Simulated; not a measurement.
# SrIn2O4: structure and electronic properties, part 2 of 3

The task, for SrIn2O4: find the equilibrium cell and compute bands, density of states and charges.

DFT PBE, scalar-relativistic, plane waves, PAW.

### 4 The relaxation

The input, input.yaml:

```yaml
crystal:
  lattice:
    - [9.9534714722, 0.0, 0.0]
    - [0.0, 3.3151598746, 0.0]
    - [0.0, 0.0, 11.6440327854]
  atoms:
    - { symbol: Sr, position: [0.75608837, 0.25, 0.3477713353] }
    - { symbol: Sr, position: [0.24391163, 0.75, 0.6522286647] }
    - { symbol: Sr, position: [0.25608837, 0.25, 0.1522286647] }
    - { symbol: Sr, position: [0.74391163, 0.75, 0.8477713353] }
    - { symbol: In, position: [0.4185542576, 0.25, 0.8938548846] }
    - { symbol: In, position: [0.5814457424, 0.75, 0.1061451154] }
    - { symbol: In, position: [0.9185542576, 0.25, 0.6061451154] }
    - { symbol: In, position: [0.0814457424, 0.75, 0.3938548846] }
    - { symbol: In, position: [0.4308869131, 0.25, 0.3886065685] }
    - { symbol: In, position: [0.5691130869, 0.75, 0.6113934315] }
    - { symbol: In, position: [0.9308869131, 0.25, 0.1113934315] }
    - { symbol: In, position: [0.0691130869, 0.75, 0.8886065685] }
    - { symbol: O, position: [0.2061947642, 0.25, 0.8320973091] }
    - { symbol: O, position: [0.7938052358, 0.75, 0.1679026909] }
    - { symbol: O, position: [0.7061947642, 0.25, 0.6679026909] }
    - { symbol: O, position: [0.2938052358, 0.75, 0.3320973091] }
    - { symbol: O, position: [0.121168183, 0.25, 0.5220691907] }
    - { symbol: O, position: [0.878831817, 0.75, 0.4779308093] }
    - { symbol: O, position: [0.621168183, 0.25, 0.9779308093] }
    - { symbol: O, position: [0.378831817, 0.75, 0.0220691907] }
    - { symbol: O, position: [0.52392227, 0.25, 0.2172860792] }
    - { symbol: O, position: [0.47607773, 0.75, 0.7827139208] }
    - { symbol: O, position: [0.02392227, 0.25, 0.2827139208] }
    - { symbol: O, position: [0.97607773, 0.75, 0.7172860792] }
    - { symbol: O, position: [0.4182895568, 0.25, 0.5742613292] }
    - { symbol: O, position: [0.5817104432, 0.75, 0.4257386708] }
    - { symbol: O, position: [0.9182895568, 0.25, 0.9257386708] }
    - { symbol: O, position: [0.0817104432, 0.75, 0.0742613292] }
basis:
  ecutwfc: 420
kpoints:
  mp_grid: { grid: [4, 8, 4] }
hamiltonian:
  xc: pbe
scf:
  occupations: { method: gaussian, width: 0.02 }
output:
  forces: true
  stress: true
  eigenvalues: true
  write_density: true
  write_potential: true
  elf: true
  volumetric_format: npy
relax:
  adjacent_minimum: "off"
  f_tol: 0.005
  max_steps: 80
  cell: { stress_tol: 0.05 }
```

Command:

```bash
dft run input.yaml --threads 8 --pin off --max-ram 22528MiB --backend cpu --events-out ev --progress --plain --runs-dir out
```

What it wrote:

```text
Warning: RAYON_NUM_THREADS=8 ignored (pool sized by the plan → 8); use --threads N
Engine: dft, aarch64-unknown-linux-gnu
Pseudopotentials: kind: paw
Pseudopotential: Sr, paw, valence charge 10, recommended cutoff 420 eV (normal), Sr.paw
Pseudopotential: In, paw, valence charge 13, recommended cutoff 420 eV (normal), In.paw
Pseudopotential: O, paw, valence charge 6, recommended cutoff 420 eV (normal), O.paw
Functional definition: PBE
  parameter kappa = 0.804
  parameter beta = 0.06672455060314922
  exchange = pbe_x(kappa = kappa, mu = beta*pi^2/3)
  correlation = pbe_c(beta = beta)
Crystal: 28 atoms, lattice volume = 384.222 Å³
Basis set: ecut = 420 eV, 7529 PW (Γ), exchange–correlation on 144×48×160 points (8 copies of the dense FFT grid, shifted against one another)
Bands: 148, of which v1, the nominal top of the filled ones, is band 120 counted from 1 (119 counted from 0)
Symmetry: 8 space group operations
Space group: Pnma (ITA 62), of the structure as read, at distance tolerance 7.3e-5 Å
k-points: 45 of 128
Non-local potential: Sr, projectors of the file, l = 0: 3, l = 1: 2, l = 2: 2
Non-local potential: In, projectors of the file, l = 0: 2, l = 1: 2, l = 2: 2, l = 3: 2
Non-local potential: O, projectors of the file, l = 0: 2, l = 1: 2, l = 2: 1
PAW form: soft (Blöchl's): semilocal exchange-correlation on the pseudo side does not see the compensation charge
PAW one-centre angular grid: Sr, 110 points (default); XC on 64 Gauss nodes
PAW one-centre angular grid: In, 590 points (default); XC on 64 Gauss nodes
PAW one-centre angular grid: O, 110 points (default); XC on 64 Gauss nodes
Initial density: superposition of atomic densities (neutral atoms: chi_scale 0, normalization atom), corrected by the library's trained network
Initial wavefunctions: pseudopotential atomic-orbital guess
Functional: x = pbe(κ = 0.804, μ = 0.2195149727645171), c = pbe(β = 0.06672455060314922)
SCF iter   1: F=—  HF=-68053.459428 eV  |F-HF|=—  |Δ(HF+E_count)|=         —  Δρ=1.22e-3  dr2=2.62e-3  ethr=1.77e-3  ⟨swp⟩=7.6  Hψ=32693  notcnv=0  defer=318
preconditioner: auto → Resta (q_TF=auto, 2.522 Å⁻¹)  ε∞=4.4  [insulator: Δε(μ)=1.832 eV  Ē_g=15.591 eV  σ=0.020 eV  W_gap=1.00  n_scr=112 (ndim 8)  ℏωp=28.9 eV  f_vac=0.003  D(μ)=0.00/eV (n_scr^D=0)  ε∞_Penn≈4.4]
SCF iter   2: F=—  HF=-68053.471570 eV  |F-HF|=—  |Δ(HF+E_count)|=   1.21e-2  Δρ=6.95e-4  dr2=1.60e-3  ethr=1.09e-6  ⟨swp⟩=3.1  Hψ=15449  notcnv=0  defer=918
SCF iter   3: F=—  HF=-68053.472205 eV  |F-HF|=—  |Δ(HF+E_count)|=   6.35e-4  Δρ=2.50e-4  dr2=2.86e-4  ethr=6.67e-7  ⟨swp⟩=2.0  Hψ=8650  notcnv=0  defer=918
SCF iter   4: F=—  HF=-68053.472267 eV  |F-HF|=—  |Δ(HF+E_count)|=   6.16e-5  Δρ=7.84e-5  dr2=3.31e-5  ethr=1.19e-7  ⟨swp⟩=2.0  Hψ=8941  notcnv=0  defer=918
SCF iter   5: F=—  HF=-68053.472421 eV  |F-HF|=—  |Δ(HF+E_count)|=   1.55e-4  Δρ=2.26e-5  dr2=2.95e-6  ethr=1.38e-8  ⟨swp⟩=2.0  Hψ=10437  notcnv=0  defer=918
SCF iter   6: F=—  HF=-68053.472422 eV  |F-HF|=—  |Δ(HF+E_count)|=   2.50e-7  Δρ=5.36e-6  dr2=1.98e-7  ethr=1.23e-9  ⟨swp⟩=2.0  Hψ=10322  notcnv=0  defer=918
SCF iter   7: F=-68053.472422 eV  HF=-68053.472422 eV  |F-HF|=2.00e-8  |Δ(HF+E_count)|=   2.37e-8  Δρ=1.99e-6  dr2=2.87e-8  ethr=4.17e-11  ⟨swp⟩=16.9  Hψ=56222  notcnv=0
SCF 1 converged in 7 iterations: F = -68053.472422 eV  dr2 = 2.87e-8
relax step   1: F+E_penalty+E_count = -68053.47242153 eV  Δ(F+E_penalty+E_count) = +0.000e0 eV  max|allowed force component| = 1.354e-2 eV/Å  Δτ_max = 0.0000 Å  P = +0.321 GPa  Ω = 384.222 Å³  (7 SCF iters, dr2 threshold 1.00e-7 eV, accepted)
[... 14 lines left out ...]
relax step   2: F+E_penalty+E_count = -68053.46723761 eV  Δ(F+E_penalty+E_count) = +5.184e-3 eV  max|allowed force component| = 2.421e-2 eV/Å  Δτ_max = 0.0044 Å  P = -0.168 GPa  Ω = 385.701 Å³  energy of the carried Pulay correction = -5.365e-3 eV  (6 SCF iters, dr2 threshold 2.72e-7 eV, accepted)
[... 12 lines left out ...]
relax step   3: F+E_penalty+E_count = -68053.47007577 eV  Δ(F+E_penalty+E_count) = -2.838e-3 eV  max|allowed force component| = 4.262e-3 eV/Å  Δτ_max = 0.0032 Å  P = +0.001 GPa  Ω = 385.131 Å³  energy of the carried Pulay correction = -3.299e-3 eV  (6 SCF iters, dr2 threshold 1.53e-7 eV, accepted)
[... 17 lines left out ...]
relax step   4: F+E_penalty+E_count = -68053.47324011 eV  Δ(F+E_penalty+E_count) = -3.164e-3 eV  max|allowed force component| = 4.242e-3 eV/Å  Δτ_max = 0.0000 Å  P = +0.013 GPa  Ω = 385.131 Å³  stress off target by 2.95e-2 GPa  SCF on the basis re-selected at this cell (its energy is not comparable with the rows above)  (8 SCF iters)
basis re-selected at this cell: Δ(F+E_penalty+E_count) = -3.164e-3 eV, ΔP = +0.013 GPa vs the last step (what re-selecting the basis moved, of the pressure what is left beyond the Pulay correction that the steps carried, after the strain that the cell walked since its last selection, with what the two solves' SCF thresholds leave and, on support functions, any second-order correction that the steps lacked; it is no measure of the basis error at this ecutwfc). This SCF's stress stands 2.95e-2 GPa from its target on what of the cell is left free (relax.cell.stress_tol is 5.00e-2 GPa) and its largest allowed force component is 4.24e-3 eV/Å (relax.f_tol is 5.00e-3 eV/Å): within both
SCF converged after 8 iterations
Free energy (F): -68053.473240 eV
Harris-Foulkes:  -68053.473240 eV  (|F-HF|=1.46e-11)
Internal energy: -68053.473240 eV  (E = F + TS)
E sigma→0 (E₀):  -68053.473240 eV
Fermi energy:    9.666144 eV
--- Per-component energies (eV) ---
  E_band       = -150.305027
  E_kinetic    = 5743.132954
  E_local      = -15377.890709  (includes V_loc(G=0)·N_el)
  E_nonlocal   = 4544.868883
  E_hartree    = 5555.664675
  E_xc         = -3591.453248
  E_vxc        = -2946.274178  (∫ρ·V_xc dr)
  E_paw        = -46589.573252  (= ΣΔE_a)
  E_vpaw       = -3225.510026  (= ΣTr[D̂ρ^β])
  E_aug_tail   = 0.038698  (compensation charges beyond the density's cutoff)
  E_ewald      = -18338.261242
  E_smearing   = -0.000000  (= −TS)
  E_closure    = -0.000000  (closes the sum)
  Σ components = -68053.473240   (vs F -68053.473240, Δ=0.00e0)
--- Forces (eV/Å), atoms counted from 1 ---
  atom   1  Sr    -0.00064213     0.00000000    -0.00214213
  atom   2  Sr     0.00064213     0.00000000     0.00214213
  atom   3  Sr    -0.00064213    -0.00000000     0.00214213
  atom   4  Sr     0.00064213     0.00000000    -0.00214213
  atom   5  In     0.00277039     0.00000000     0.00208853
  atom   6  In    -0.00277039     0.00000000    -0.00208853
  atom   7  In     0.00277039     0.00000000    -0.00208853
  atom   8  In    -0.00277039     0.00000000     0.00208853
  atom   9  In    -0.00186217     0.00000000     0.00318396
  atom  10  In     0.00186217     0.00000000    -0.00318396
  atom  11  In    -0.00186217     0.00000000    -0.00318396
  atom  12  In     0.00186217     0.00000000     0.00318396
  atom  13  O      0.00066358     0.00000000    -0.00424203
  atom  14  O     -0.00066358     0.00000000     0.00424203
  atom  15  O      0.00066358     0.00000000     0.00424203
  atom  16  O     -0.00066358     0.00000000    -0.00424203
  atom  17  O     -0.00138640     0.00000000     0.00193879
  atom  18  O      0.00138640    -0.00000000    -0.00193879
  atom  19  O     -0.00138640     0.00000000    -0.00193879
  atom  20  O      0.00138640    -0.00000000     0.00193879
  atom  21  O      0.00088046     0.00000000     0.00157911
  atom  22  O     -0.00088046     0.00000000    -0.00157911
  atom  23  O      0.00088046     0.00000000    -0.00157911
  atom  24  O     -0.00088046     0.00000000     0.00157911
  atom  25  O     -0.00226182     0.00000000     0.00151941
  atom  26  O      0.00226182     0.00000000    -0.00151941
  atom  27  O     -0.00226182     0.00000000    -0.00151941
  atom  28  O      0.00226182     0.00000000     0.00151941
  max |Σ_I F_I| component: 1.52e-18 eV/Å
--- Stress (GPa, compression-positive) ---
        0.028454       0.000000       0.000000
        0.000000      -0.017478       0.000000
        0.000000       0.000000       0.029483
  P = ⅓ Tr σ = 0.0135 GPa (0.135 kbar)
--- Band table (eV; the first three rows and the last of 45) ---
  k-point 0: bands = ["-23.5767", "-23.5764", "-23.5759", "-23.5758", "-8.3234", "-8.2066", "-8.1534", "-8.0172", "-8.0065", "-7.9222", "-7.7338", "-7.7284", "-7.6850", "-7.5766", "-7.5509", "-7.4122", "-7.3637", "-7.3005", "-7.2979", "-7.1812", "-5.4248", "-5.3844", "-5.3373", "-5.3120", "-5.1985", "-5.1980", "-5.1971", "-5.1971", "-5.1944", "-5.1924", "-5.1613", "-5.0061", "-3.6439", "-3.6142", "-3.5949", "-3.5687", "-3.5622", "-3.5555", "-3.5090", "-3.4848", "-3.4769", "-3.4687", "-3.4414", "-3.4282", "-3.4217", "-3.4120", "-3.3790", "-3.3732", "-3.3395", "-3.3301", "-3.3241", "-3.3088", "-3.3046", "-3.3038", "-3.2765", "-3.2735", "-3.2546", "-3.2533", "-3.2280", "-3.1806", "-3.1737", "-3.1681", "-3.1450", "-3.1433", "-3.0621", "-3.0615", "-3.0608", "-2.8998", "-2.8459", "-2.7265", "-2.5884", "-2.3573", "3.6844", "4.1716", "4.2281", "4.8114", "4.8474", "5.0766", "5.2054", "5.2770", "5.6944", "5.7981", "6.6120", "6.6120", "6.7238", "6.7486", "6.9101", "6.9314", "6.9747", "7.0536", "7.0854", "7.2090", "7.2258", "7.3254", "7.3815", "7.4667", "7.5235", "7.5476", "7.8068", "7.8807", "7.9536", "7.9753", "8.1116", "8.1130", "8.1297", "8.1661", "8.2679", "8.3210", "8.3648", "8.3689", "8.4420", "8.5169", "8.5424", "8.5512", "8.5717", "8.6012", "8.6012", "8.6638", "8.6874", "8.7120", "10.5757", "12.4579", "12.7378", "13.0367", "13.4436", "13.8718", "13.9022", "14.0445", "14.4142", "14.4345", "14.4358", "14.4565", "15.0378", "15.2983", "15.3662", "15.4727", "15.6248", "15.7696", "15.9999", "16.0105", "16.7656", "17.2539", "17.3272", "17.5837", "17.5887", "18.3437", "18.4035", "18.5284"]
[... 3 lines left out ...]
--- Relaxed structure (3 steps of the walk, 3 accepted, 1 SCFs on fresh bases) ---
  F+E_penalty+E_count = -68053.47324011 eV   max|allowed force component| = 4.242e-3 eV/Å   (the final SCF, on the basis selected at the relaxed cell)
  cell:  # Å, volume = 385.1305 Å³
    - [9.963051873391969, 0.0, 0.0]
    - [0.0, 3.317933709774416, 0.0]
    - [0.0, 0.0, 11.650588465344544]
  atoms:
    - { symbol: Sr, position: [0.756060197773635, 0.25, 0.3477678180070949] }
    - { symbol: Sr, position: [0.24393980222636508, 0.75, 0.652232181992905] }
    - { symbol: Sr, position: [0.25606019777363503, 0.25, 0.1522321819929051] }
    - { symbol: Sr, position: [0.7439398022263652, 0.75, 0.847767818007095] }
    - { symbol: In, position: [0.41856707741186205, 0.25, 0.8938818805580832] }
    - { symbol: In, position: [0.5814329225881382, 0.75, 0.10611811944191671] }
    - { symbol: In, position: [0.9185670774118622, 0.25, 0.6061181194419166] }
    - { symbol: In, position: [0.08143292258813802, 0.75, 0.3938818805580833] }
    - { symbol: In, position: [0.4308294879678281, 0.25, 0.38859661915041555] }
    - { symbol: In, position: [0.569170512032172, 0.75, 0.6114033808495845] }
    - { symbol: In, position: [0.9308294879678283, 0.25, 0.1114033808495844] }
    - { symbol: In, position: [0.06917051203217198, 0.75, 0.8885966191504154] }
    - { symbol: O, position: [0.20626898969959886, 0.25, 0.8321214602357327] }
    - { symbol: O, position: [0.7937310103004012, 0.75, 0.16787853976426736] }
    - { symbol: O, position: [0.7062689896995991, 0.25, 0.6678785397642673] }
    - { symbol: O, position: [0.2937310103004012, 0.75, 0.33212146023573264] }
    - { symbol: O, position: [0.121050097244629, 0.25, 0.5220587639408272] }
    - { symbol: O, position: [0.8789499027553712, 0.75, 0.4779412360591728] }
    - { symbol: O, position: [0.6210500972446291, 0.25, 0.9779412360591728] }
    - { symbol: O, position: [0.37894990275537105, 0.75, 0.022058763940827102] }
    - { symbol: O, position: [0.5239632817983807, 0.25, 0.21724418456344097] }
    - { symbol: O, position: [0.47603671820161936, 0.75, 0.7827558154365591] }
    - { symbol: O, position: [0.02396328179838064, 0.25, 0.28275581543655903] }
    - { symbol: O, position: [0.9760367182016195, 0.75, 0.717244184563441] }
    - { symbol: O, position: [0.418372339285732, 0.25, 0.5742809463853409] }
    - { symbol: O, position: [0.5816276607142682, 0.75, 0.425719053614659] }
    - { symbol: O, position: [0.9183723392857321, 0.25, 0.9257190536146592] }
    - { symbol: O, position: [0.08162766071426807, 0.75, 0.07428094638534091] }
```

It took 2.4 min on 8 threads of Arm Neoverse V1, shared host; peak memory 3.6 GiB.

Step by step:

```csv
step,E - E(step 1) (eV/cell),largest force component (eV/Å),pressure (GPa),volume (Å³)
1,0.0000,0.0135,0.32,384.22
2,0.0052,0.0242,-0.17,385.70
3,0.0023,0.0043,0.00,385.13
4,-0.0008,0.0042,0.01,385.13
```

Step 1 is the start. Step 4 repeats the geometry before it on a plane-wave basis chosen anew for that cell, so its energy need not be comparable with the rows above.

|  | before | after | change |
| --- | --- | --- | --- |
| a (Å) | 9.953 | 9.963 | +0.1 % |
| b (Å) | 3.315 | 3.318 | +0.1 % |
| c (Å) | 11.644 | 11.651 | +0.1 % |
| volume (Å³/atom) | 13.72 | 13.75 | +0.2 % |
| shortest distance (Å) | 2.165 | 2.167 | +0.1 % |
| space group (0.01 Å) | Pnma | Pnma | same |

Forces and stress were held to the start's 8 operations: a distortion of lower symmetry was not tested.

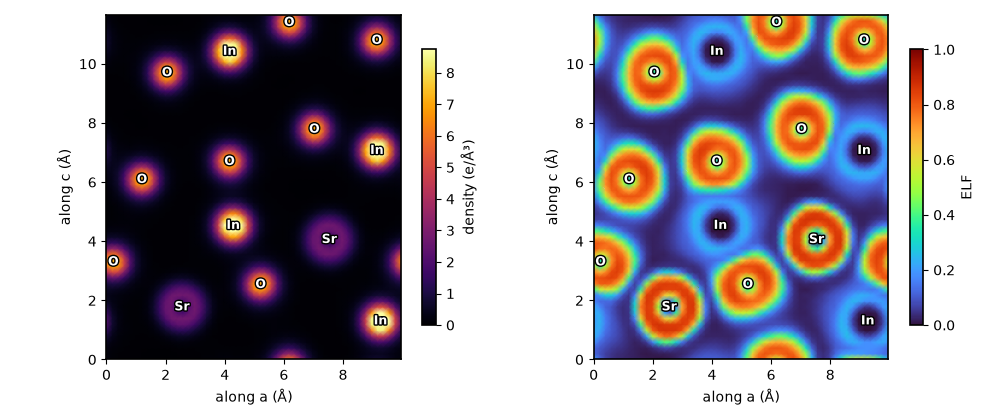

Density (left) and ELF (right) in a lattice plane of the grid's cell (edges 9.96 and 11.65 Å, at 0.250 of the third edge), which holds Sr and In and O. Only atoms in the plane are labelled; the density scale stops at 8.74 e/Å³. Both are smooth fields of the valence electrons: close to the nuclei they are not physical.

Outside the cores ELF peaks at 0.86 in the shell around O, 0.6 Å from O; 0.85 beside O, off the lines to its neighbours, 0.7 Å from O.

(Continued in part 3 of 3.)
